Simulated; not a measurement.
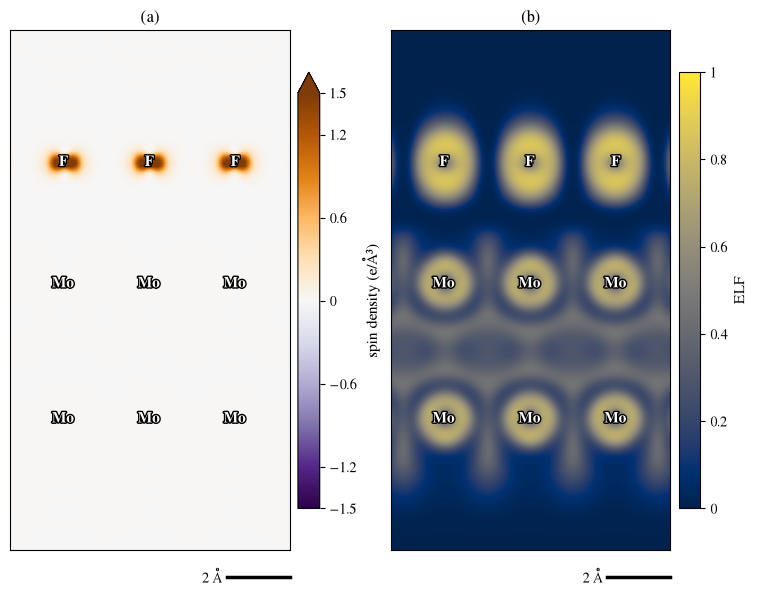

The picture shows: Mo3F (slab). (a) magnetisation density (up minus down); (b) ELF on the (010) plane of the calculation cell, a cut from vacuum to vacuum.

A point of a scan over the structure, not its minimum; not relaxed (largest force 0.4 eV/Å); PAW files of the earlier set (soft_1); spin-polarised.

These are results of an electronic-structure code, DFT PBE, scalar-relativistic, plane waves, PAW, not measurements.

```
CELL_PARAMETERS angstrom
2.73705 0.00000 0.00000
-0.91235 2.58051 0.00000
0.00000 0.00000 21.30824
ATOMIC_POSITIONS crystal
Mo 0.50000 0.50000 0.18772
Mo 0.00000 0.00000 0.28882
Mo 0.50000 0.50000 0.38991
F 0.50000 0.50000 0.57153
```

Interpret the plot.

The section cuts through Mo and F sites.
F–F (2.74 Å): the ELF is about 0 at the midpoint (no localised pair shows between them).
Mo–Mo (2.74 Å): the ELF is about 0.30 at the midpoint.
The features right at Mo lie inside the PAW spheres, where the map follows smoothed inner orbitals and isn't to be read closely.
The spin density sits on F: +0.8 μB in one cell of 4 atoms: a single local moment. The cell of the calculation (4 atoms) carries 0.9 μB of net spin moment.

Does the calculation give a band gap?

It is metallic or semimetallic at this level of theory: no gap opens.

Run time: the PBE single point behind this (4 atoms in its input) took 28 s of wall time on one thread of Intel Xeon 6975P-C (Granite Rapids), with a peak memory of 0.53 GiB. Command: `dft run input.yaml --threads 1 --pin off --max-ram 3072MiB --backend cpu --events-out ev --progress --plain --runs-dir out`. The host was shared with other jobs. The program was a development build.
